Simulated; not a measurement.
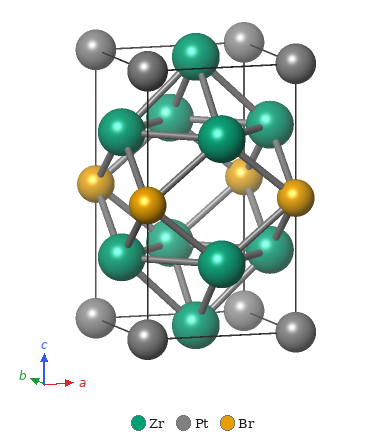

The image is a ball-and-stick drawing of a crystal, viewed slightly off an axis. The parallelepiped is the conventional unit cell. Cell: a = 4.43 Å, b = 4.43 Å, c = 7.66 Å, α = 90.00°, β = 90.00°, γ = 90.00°.

The cell started as a structure type filled with these elements by a generator (whether the compound takes this form wasn't checked). Earlier steps of the study, as a rule a relaxation of our own, may have changed the cell and positions, so they can lie some per cent off the listed ones. It was the input of a calculation with the program.

**What can be read from this drawing?**

The formula is Zr₅PtBr. Space group P4/mmm (No. 123), lattice primitive tetragonal. Atoms per cell: 7 (5 Zr, 1 Pt, 1 Br). About every Br there are eight Zr in a distorted cubic arrangement at about 2.8 Å. Not all metal-metal contacts are counted. The bonds build a three-dimensional framework; Pt atoms get no bond from the drawing's distance rule.

Electronic-structure method: unnamed code, DFT PBE, scalar-relativistic, plane waves, PAW. Parameters: plane waves to 420 eV, an 8×8×6 sampling of the Brillouin zone, Gaussian smearing of 0.1 eV, no spin polarisation.

**Metal or not?**

A metal: bands cross the Fermi level.

**How are the electrons shared out in a Bader analysis?**

Zr +0.62 to +0.70 e; Pt -2.20 e; Br -1.22 e.

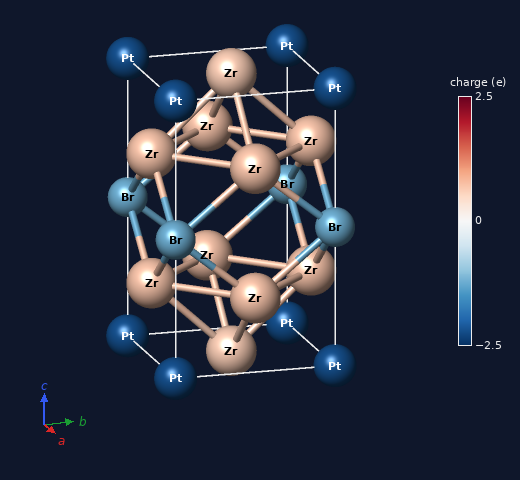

The atoms coloured by those charges. The run's cell of 7 atoms is drawn.

**Is the structure in equilibrium?**

Yes. All forces vanish to within 0.01 eV/Å. The pressure is 0.0 GPa, close to zero.

The PBE single point behind this (7 atoms in its input) took 79 s (wall time) on one thread of Intel Xeon 6975P-C (Granite Rapids), with a peak memory of 0.97 GiB. Command: `dft run input.yaml --threads 1 --pin off --max-ram 2560MiB --backend cpu --events-out ev --progress --plain --runs-dir out`. The host was shared with other jobs. The program was a development build.
